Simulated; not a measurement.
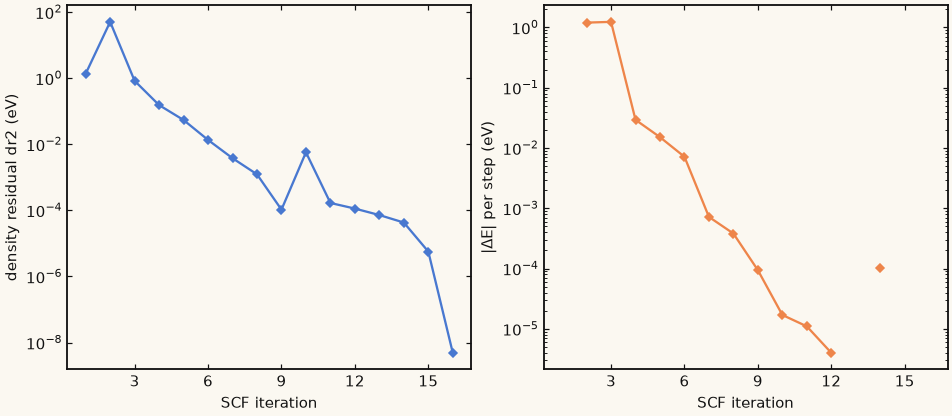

The plot shows the SCF iterations of a calculation: density residual dr2, step-to-step change of the Harris–Foulkes energy. Energy differences below 3 × 10⁻⁶ eV aren't drawn. The starting density is a sum of atomic densities corrected by a trained network.

Mo3HS6 (slab, 10 atoms in the cell), run with an electronic-structure code.

```
crystal:
  lattice:
    - [3.1204068985, 0.0, 0.0]
    - [-1.5602034492, 6.1523257957, 0.0]
    - [0.0, 0.0, 25.6597815141]
  atoms:
    - { symbol: S, position: [0.8927222995, 0.7854433174, 0.3312576919] }
    - { symbol: Mo, position: [0.5321560338, 0.0643107859, 0.3568487551] }
    - { symbol: S, position: [0.171589768, 0.3431782543, 0.3824398182] }
    - { symbol: S, position: [0.4248776924, 0.8497541032, 0.4354374436] }
    - { symbol: Mo, position: [0.0634221066, 0.1268429315, 0.4560351157] }
    - { symbol: S, position: [0.704733347, 0.4094654124, 0.4861970894] }
    - { symbol: S, position: [0.9628709171, 0.9257405526, 0.5411345583] }
    - { symbol: Mo, position: [0.6028616923, 0.205722103, 0.5588565878] }
    - { symbol: S, position: [0.1730196972, 0.3460381128, 0.6172031673] }
    - { symbol: H, position: [1.0063530305, 1.0127047794, 0.5950714036] }
basis:
  ecutwfc: 420
kpoints:
  mp_grid: { grid: [10, 5, 1] }
hamiltonian:
  xc: pbesol
scf:
  occupations: { method: gaussian, width: 0.001 }
output:
  forces: true
  eigenvalues: true
efield:
  axis: 3
  dipole_correction: true
  ramp_width: 0.04
```

Run as:
```bash
dft run input.yaml --threads 4 --pin off --max-ram 10240MiB --backend cpu --events-out ev --progress --plain --runs-dir out
```

### How did this run end?

The run converged; it took 16 iterations. The residual falls unevenly and jumps up by a factor of two or more twice on the way down, most sharply at step 10 (by a factor of about 50).

The run behind this (10 atoms in its input) needed 18 s of wall time on 4 threads of Intel Xeon Platinum 8259CL (Skylake/Cascade Lake), with a peak memory of 1.1 GiB. The host was shared, and the program was a development build.
